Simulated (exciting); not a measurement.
Two BSE runs for the Tl L₃ edge of TlF, space group Fm-3m. Run A: exciting, all-electron LAPW+lo, LDA, exchange and screened direct term (singlet BSE), 4×4×4 shifted k points, 17 conduction bands, |G+q| up to 3 bohr⁻¹ (2 in the exchange term), full RPA screening with nempty = 39, Lorentzian half width 2.83 eV. Run B differs in one setting: k mesh, kernel cutoff, basis, band set, screening or width.

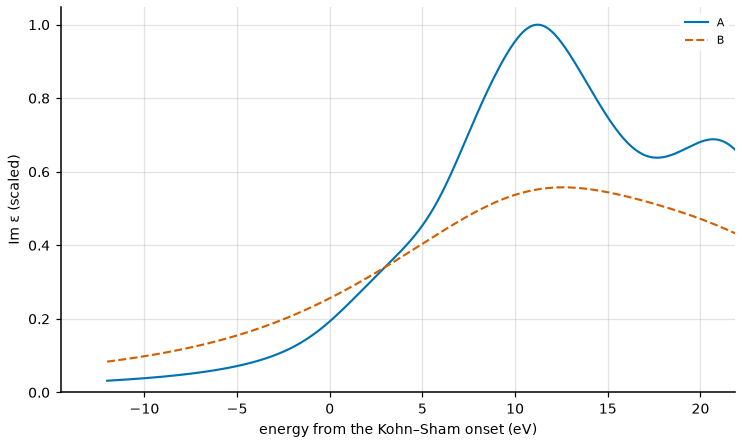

Energy from the Kohn–Sham onset, core level to the lowest empty state found on the meshes used; one zero for both, scaled to A's maximum.

Which is the likeliest?

The half width (eV) from 2.83 to 8.49. Against run A the r.m.s. difference is 35 %. The highest maximum lies at 12.5 eV (0.56), against 11.2 eV (1.00). Only the width of each line changes; the area stays. A table step wider than the lines misses their tops. Other settings could leave a like mark; this is the change that was made.

Measured cost of this study's runs, whether or not they are used above (exciting, LDA, LAPW, TlF, 2 atoms, k-mesh 4×4×4), on shared hosts:

| run | empty bands | hardware | runs | wall time |
| --- | --- | --- | --- | --- |
| SCF | – | 4 MPI ranks of Arm Neoverse V1 | 2 | 20 s each |
| core-level BSE | 17 | 4 MPI ranks of Arm Neoverse V1 | 1 | 8.8 min |
| core-level BSE, from stored matrix elements | 17 | 4 threads of Arm Neoverse V1 | 1 | 40 s |

Each time is that of one step. Some steps read the files of earlier runs, which need not all be listed here.

[Hosts, paths, dates, database ids (printed as entryN), source tags and the programs' standing remarks are cut or masked in the printed files.]
